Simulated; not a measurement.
The coordinates of a crystal:

```yaml
crystal:
  lattice:
    - [6.49531, 0.00000, 0.00000]
    - [0.00000, 6.49531, 0.00000]
    - [0.00000, 0.00000, 6.49531]
  atoms:
    - { symbol: Rb, position: [0.00000, 0.00000, 0.00000] }
    - { symbol: Ba, position: [0.00000, 0.50000, 0.50000] }
    - { symbol: Ba, position: [0.50000, 0.00000, 0.50000] }
    - { symbol: Ba, position: [0.50000, 0.50000, 0.00000] }
```

Question: Say what kind of structure these coordinates give.

Answer: It has the composition RbBa3. The symmetry is that of Pm-3m (No. 221), on a primitive cubic lattice. Structure type: Cu₃Au (L1₂) type. Content of the cell: 1 Rb, 3 Ba (Z = 1). Rb is coordinated by twelve Ba in a cuboctahedral arrangement at 4.59 Å. Each Ba has eight Ba and four Rb in a cuboctahedral arrangement (4.59 Å to Ba, 4.59 Å to Rb). The bonds build a three-dimensional framework.

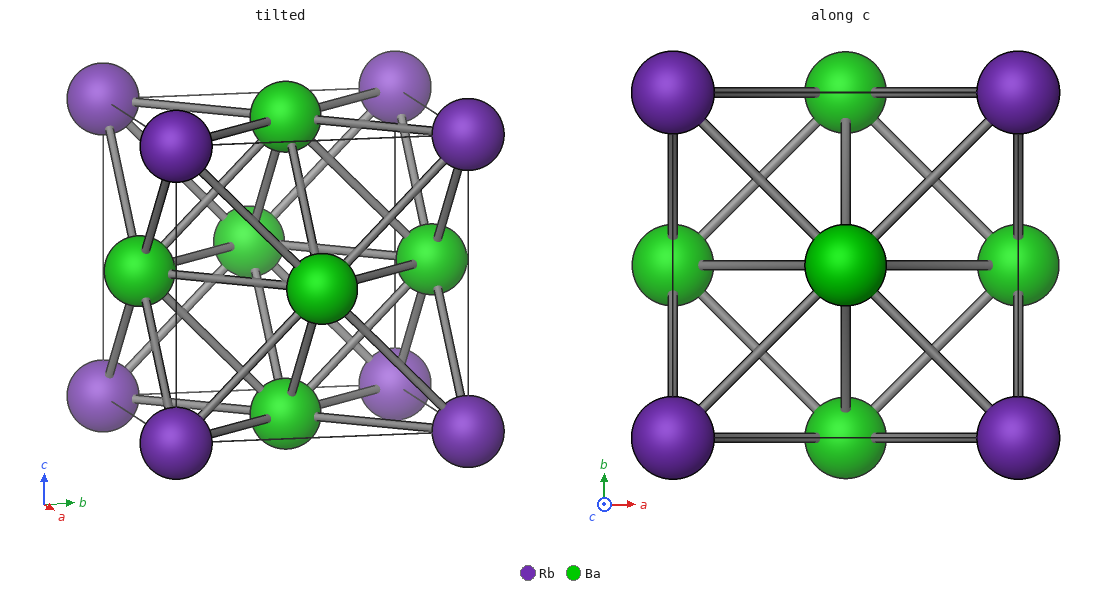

Ball-and-stick representation of a periodic structure, projected slightly off an axis and along the c axis. The conventional unit cell is drawn as a box.

Provenance: a structure listed in the Materials Project, with elements exchanged, so it need not be a known form of the compound. The cell was then strained or its atoms displaced on purpose. A calculation with the program used it as input.

The PBEsol single point behind this (4 atoms in its input) took 29 s on one thread (processor not recorded). The program was a development build.
